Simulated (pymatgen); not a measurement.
# Replacing Se by S in BiSeBr: what the powder lines tell

BiSeBr (space group Pnma, No. 62), with a = 8.563 Å, b = 4.167 Å and c = 11.017 Å (computed by DFT). Kinematic patterns for neutrons of 2.41 Å, with 40 % of the Se atoms replaced at random by S. Each pattern is scaled to its strongest line.

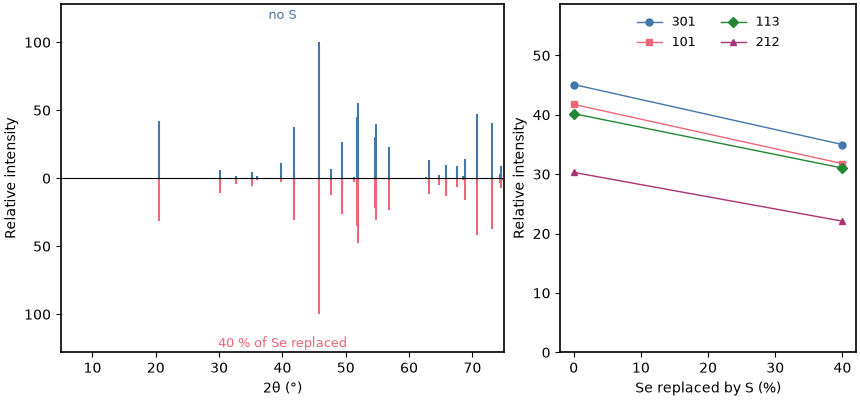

(301) at 51.71° changes most, from 45 % of the strongest line to 35 %. For neutrons Se has a scattering length of 8.0 fm and S one of 2.8 fm, so the site's average goes to 5.9 fm. The cell was kept fixed, so the lines stay where they are; in a real solid solution the lattice constants would change too and shift them. The structure is taken as given: this run doesn't tell whether it is the form that the compound takes at room conditions.

What the underlying runs cost (pymatgen, neutron powder pattern, BiSeBr): 2 runs, 1.4 to 1.5 s each, on 1 thread of Arm Neoverse V1, shared host.
